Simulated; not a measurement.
# C₃H₉MoNO: one molecule under many settings, part 2 of 2

Gaussian basis; the settings change from run to run. Earlier steps stand in the parts before.

### 8 B2GP-PLYP/def2-SVP

Options: unrestricted orbitals.

in.yaml

```yaml
crystal:
  periodic: [false, false, false]
  atoms:
    - {symbol: C, position_ang: [-0.701331, -2.382595, 0.677720]}
    - {symbol: N, position_ang: [-0.410846, -1.096167, 0.153646]}
    - {symbol: Mo, position_ang: [0.360216, 0.438103, 0.296099]}
    - {symbol: C, position_ang: [1.691516, 0.574762, -1.335885]}
    - {symbol: C, position_ang: [-1.186402, 1.873582, 0.255186]}
    - {symbol: O, position_ang: [1.197120, 0.509826, 1.750958]}
    - {symbol: H, position_ang: [-0.336419, -3.158768, -0.003186]}
    - {symbol: H, position_ang: [-1.783680, -2.511597, 0.783139]}
    - {symbol: H, position_ang: [-0.234497, -2.530711, 1.658687]}
    - {symbol: H, position_ang: [2.248178, 1.515581, -1.265713]}
    - {symbol: H, position_ang: [2.404002, -0.251265, -1.377798]}
    - {symbol: H, position_ang: [1.102703, 0.566822, -2.259823]}
    - {symbol: H, position_ang: [-1.678091, 1.820154, -0.722439]}
    - {symbol: H, position_ang: [-0.753000, 2.870285, 0.392004]}
    - {symbol: H, position_ang: [-1.941469, 1.711289, 1.026705]}
basis:
  gaussian: {orbitals: def2-SVP}
magnetization: {spin_polarized: true, initial_magnetization: 0}
hamiltonian: {xc: {name: B2GP-PLYP}}
```

Launch:

```sh
$ dft run in.yaml --threads 4 --pin off --events-out ev --progress --plain --max-ram 11315MiB
```

The log of the run:

```text
Functional definition: B2GP-PLYP
  name "B2GP-PLYP"
  cite "Karton, Tarnopolsky, Lamère, Schatz & Martin, J. Phys. Chem. A 112, 12868 (2008) doi:10.1021/jp801805p"
  cite "Becke, Phys. Rev. A 38, 3098 (1988) doi:10.1103/PhysRevA.38.3098"
  cite "Lee, Yang & Parr, Phys. Rev. B 37, 785 (1988) doi:10.1103/PhysRevB.37.785"
  parameter a = 0.65
  parameter c = 0.36
  exchange = (1 - a)*b88_x + a*exact_x
  correlation = (1 - c)*lyp_c + c*(mp2_os + mp2_ss)
1506 factors; integrals over basis functions are off by at most 1.5e-3 eV
mean field evaluation 1: about -8606.6011 eV, gradient 5.4e1 eV
mean field evaluation 2: about -8606.7582 eV, gradient 5.4e1 eV
mean field evaluation 4: about -8617.7132 eV, gradient 1.5e1 eV
mean field evaluation 8: about -8618.8081 eV, gradient 6.6e-1 eV
mean field evaluation 16: about -8618.8281 eV, gradient 4.3e-3 eV
mean field evaluation 32: about -8618.8215 eV, gradient 3.7e-1 eV
mean field -8618.82805815 eV, -316.7360890854 hartree, gradient 9.7e-7 eV, S^2 0.000000; 2 other end points of the search recorded, 0 dependent functions left out
5 core orbitals not correlated: weight in the atoms' cores, before any rotation towards them, 1.000 or more for the frozen orbitals, at most 0.000 for the correlated occupied ones
reference -8618.82822356 eV, -316.7360951643 hartree; 23, 23 occupied and 118, 118 virtual orbitals, 1506 factors
second order -40.86957115 eV of doubles, -0.00000000 eV of singles
Total energy: -8633.54126918 eV, -317.2767896178 hartree
```

It took 10 s on 4 threads of Arm Neoverse V1, shared host.

⟨S²⟩ 0.000.

### 9 wB97/def2-mTZVPP

Set apart from the defaults: charge +1, multiplicity 2, the search for lower states set to full.

in.yaml: that of step 8 with these lines changed.

```diff
@@ -19,4 +19,7 @@
 basis:
-  gaussian: {orbitals: def2-SVP}
-magnetization: {spin_polarized: true, initial_magnetization: 0}
-hamiltonian: {xc: {name: B2GP-PLYP}}
+  gaussian: {orbitals: def2-mTZVPP}
+total_charge: 1
+magnetization: {spin_polarized: true, initial_magnetization: 1}
+hamiltonian: {xc: {name: wB97}}
+scf: {lower_state_search: full}
+output: {forces: true}
```

Launched as before.

The log of the run:

```text
Functional definition: wB97
  name "wB97"
  cite "Chai & Head-Gordon, J. Chem. Phys. 128, 084106 (2008) doi:10.1063/1.2834918"
  cite "Becke, J. Chem. Phys. 107, 8554 (1997) doi:10.1063/1.475007"
  parameter omega = 0.4/bohr
  parameter cx1 = 1.13116
  parameter cx2 = -2.74915
  parameter cx3 = 12.0900
  parameter cx4 = -5.71642
  parameter css1 = -2.55352
  parameter css2 = 11.8926
  parameter css3 = -26.9452
  parameter css4 = 17.0927
  parameter cos1 = 3.99051
  parameter cos2 = -17.0066
  parameter cos3 = 1.07292
  parameter cos4 = 8.88211
  # The coefficients of nought are those of the uniform gas.
  exchange = spin_sum(e_x_unif_sr(omega)*poly(b97_u_x, 1, cx1, cx2, cx3, cx4)) + exact_x_lr(omega)
  correlation = spin_sum(e_c_pw_same_spin*poly(b97_u_same, 1, css1, css2, css3, css4))
      + integral(e_c_pw_opposite_spin*poly(b97_u_opposite, 1, cos1, cos2, cos3, cos4))
1674 factors; their error is unknown
611 factors; integrals over basis functions are off by at most 2.1e-5 eV
mean field evaluation 1: about -8626.6009 eV, gradient 6.6e1 eV
mean field evaluation 2: about -8556.9061 eV, gradient 1.6e2 eV
mean field evaluation 4: about -8642.0072 eV, gradient 1.0e1 eV
mean field evaluation 8: about -8642.5127 eV, gradient 6.0e-1 eV
mean field evaluation 16: about -8642.5352 eV, gradient 4.8e-2 eV
mean field evaluation 32: about -8626.5855 eV, gradient 6.6e1 eV
mean field evaluation 64: about -8546.5924 eV, gradient 1.4e2 eV
mean field evaluation 96: about -8642.7392 eV, gradient 1.0e-2 eV
mean field evaluation 128: about -8631.5593 eV, gradient 3.9e1 eV
mean field evaluation 160: about -8642.2752 eV, gradient 3.5e0 eV
mean field evaluation 192: about -8642.0317 eV, gradient 5.9e0 eV
mean field evaluation 224: about -8642.5707 eV, gradient 3.7e-1 eV
mean field evaluation 256: about -8642.5486 eV, gradient 2.7e-1 eV
mean field evaluation 288: about -8642.5354 eV, gradient 1.2e-3 eV
mean field -8642.73921383 eV, -317.6148078493 hartree, gradient 9.5e-7 eV, S^2 0.783130; 10 other end points of the search recorded, 0 dependent functions left out
the calculation of the forces begins
reference -8642.73919934 eV, -317.6148073166 hartree; 28, 27 occupied and 155, 156 virtual orbitals, 1674 factors
Total energy: -8642.73919934 eV, -317.6148073166 hartree
Atom 0 at    -0.701331    -2.382595     0.677720 Å, force    -0.853139    -0.372036    -1.280573 eV/Å
Atom 1 at    -0.410846    -1.096167     0.153646 Å, force    -1.388178    -4.534043     1.197794 eV/Å
Atom 2 at     0.360216     0.438103     0.296099 Å, force     2.474814     5.525213    -0.034674 eV/Å
Atom 3 at     1.691516     0.574762    -1.335885 Å, force    -0.346339    -0.256266     0.306463 eV/Å
Atom 4 at    -1.186402     1.873582     0.255186 Å, force     0.184560    -0.495332     0.014521 eV/Å
Atom 5 at     1.197120     0.509826     1.750958 Å, force    -0.632865    -0.424084    -0.797357 eV/Å
Atom 6 at    -0.336419    -3.158768    -0.003186 Å, force     0.227265     0.002985     0.056449 eV/Å
Atom 7 at    -1.783680    -2.511597     0.783139 Å, force    -0.037004     0.121255     0.203083 eV/Å
Atom 8 at    -0.234497    -2.530711     1.658687 Å, force     0.232197     0.352918     0.146759 eV/Å
Atom 9 at     2.248178     1.515581    -1.265713 Å, force    -0.023222     0.109727     0.153685 eV/Å
Atom 10 at     2.404002    -0.251265    -1.377798 Å, force     0.068961    -0.031974     0.030694 eV/Å
Atom 11 at     1.102703     0.566822    -2.259823 Å, force    -0.088174     0.012405    -0.028318 eV/Å
Atom 12 at    -1.678091     1.820154    -0.722439 Å, force     0.015176    -0.034406    -0.085742 eV/Å
Atom 13 at    -0.753000     2.870285     0.392004 Å, force     0.185453     0.015443     0.037753 eV/Å
Atom 14 at    -1.941469     1.711289     1.026705 Å, force    -0.019503     0.008195     0.079464 eV/Å
Dipole moment:    -0.407174    -0.512679    -0.317238 e Å
```

It took 2.2 min on 4 threads of Arm Neoverse V1, shared host; peak memory 1 GiB.

Largest force 6.054 eV/Å, ⟨S²⟩ 0.783.

### 10 All runs side by side

```
             level  charge  multiplicity  geometry  functions  energy (eV)     time
   wB97X/def2-TZVP       0             1   relaxed        249    -8652.873    6.5 s
revPBE0/def2-TZVPP       0             1   relaxed        337    -8653.368     10 s
  B3LYP5/def2-SVPD       0             1   relaxed        209    -8642.619    4.1 s
      HF/def2-SVPD       0             1   relaxed        209    -8583.839     15 s
     HF/def2-mTZVP       0             1   relaxed        160    -8590.393    2.3 s
 revPBE0/def2-TZVP       0             1    shaken        249    -8642.357      7 s
B2GP-PLYP/def2-SVP       0             1   relaxed        146    -8633.541     10 s
  wB97/def2-mTZVPP       1             2   relaxed        183    -8642.739  2.2 min
```

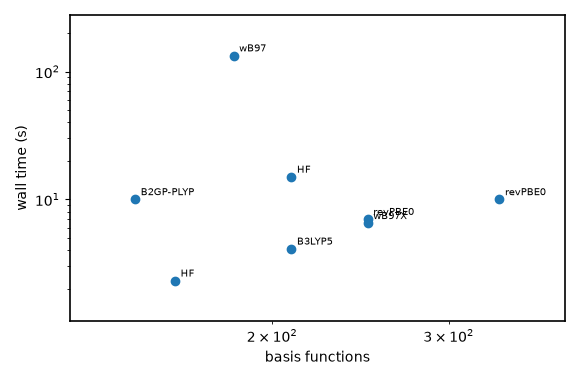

Wall time against the number of basis functions (shared host).

### 11 Outcome

This closing draws on all 2 parts.

| quantity | value |
| --- | --- |
| runs | 8 |
| quickest | HF/def2-mTZVP, 2.3 s |
| slowest | wB97/def2-mTZVPP, 2.2 min |
| spread of total energies, same state and geometry | 69.5 eV |
| dipole, same state and geometry | 2.10 to 2.59 D |

Run time spans a factor of 58, from HF/def2-mTZVP to wB97/def2-mTZVPP. The jobs differ in tasks and options as well as level. The totals spread over 70 eV; they can't be compared across methods or bases. At the PBE0-D4/def2-TZVP geometry and in the same state, the sound runs without point charges leave forces up to 2.50 eV/Å (HF/def2-SVPD), against 20.0 eV/Å where the atoms were moved. At that geometry and state the dipole changes by 24 % between the lowest and highest value.
